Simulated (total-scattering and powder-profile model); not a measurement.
# How small crystallites broaden the lines of Li₂MnSiO₄

Li₂MnSiO₄, orthorhombic, space group C222₁ (No. 20); a = 7.443 Å, b = 7.835 Å and c = 6.345 Å (computed by DFT). The lines were simulated for neutrons of 1.594 Å with everything equal but the crystallites: large ones, ones of 100 nm and 20 nm, and ones with a microstrain of 0.2 %. The left panel shows the shape that the simulation gives one line, without its neighbours; the right one shows the widths of all lines.

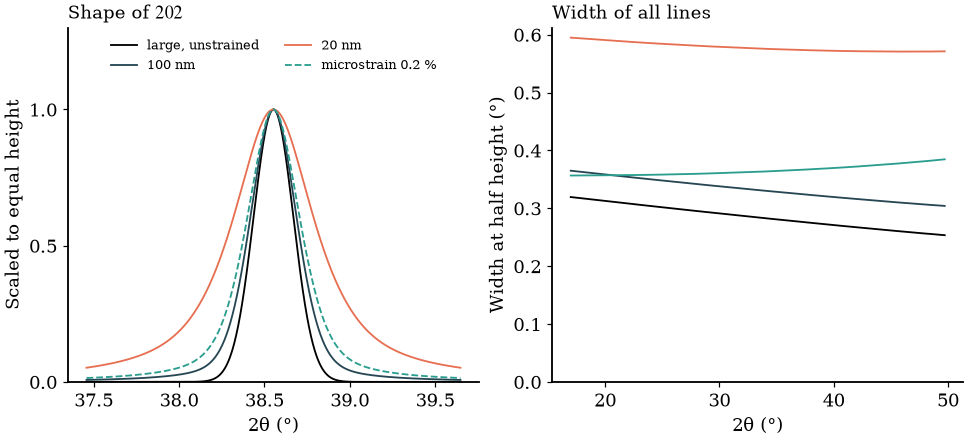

(202) at 38.6° is 0.274° wide for large, unstrained crystallites, which is the instrument's share, and 0.573° for crystallites of 20 nm. Scherrer's formula D = 0.9λ/(β cos θ), with the difference of 0.299° as β, gives 29 nm against the 20 nm put in; the two widths don't simply add, since the instrument's part is Gaussian and that of the size Lorentzian. Microstrain, a spread of the lattice constants, broadens lines by 4ε tan θ and so acts most at high angles, while the size broadens them by 1/cos θ, nearly evenly at low angles. That difference tells the two apart. The run says nothing on whether this crystal structure is the stable one.
